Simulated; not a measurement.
# Phonons of CsBr with LDA and PBE

CsBr, cubic, space group Pm3̄m (No. 221). Each set was computed at the lattice constants that its functional gives at zero pressure. Both runs share their settings: phonons by linear response on a 4 × 4 × 4 mesh of wavevectors (a plane-wave cutoff of 420 eV and 8 × 8 × 8 k-points).

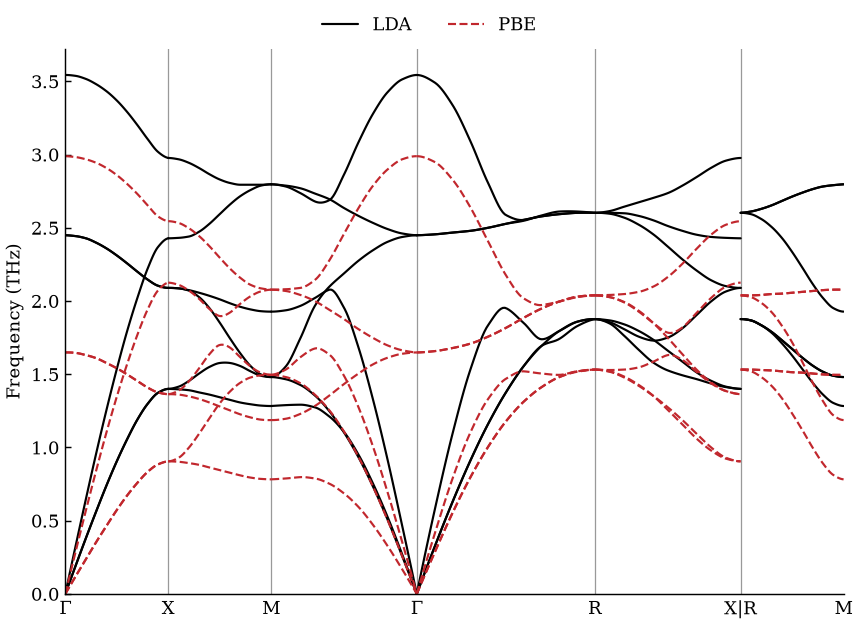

| functional | lattice constants | highest frequency on the path |
| --- | --- | --- |
| LDA | a = 4.139 Å | 3.54 THz |
| PBE | a = 4.389 Å | 2.99 THz |

LDA has the smaller cell and the higher top frequency, PBE the larger cell and the lower: 19.3 % more volume goes with a top frequency 15.7 % lower. At X the lowest branch lies at 1.40 THz (LDA) and 0.91 THz (PBE).

What the underlying runs cost (DFPT phonons, CsBr, 2 atoms, k-mesh 8×8×8, cutoff 420 eV, q-mesh 4×4×4), on shared hosts:

| level | hardware | wall time |
| --- | --- | --- |
| LDA | 4 threads of Arm Neoverse V2 | 84 s |
| PBE | 4 threads of Arm Neoverse V1 | 1.9 min |
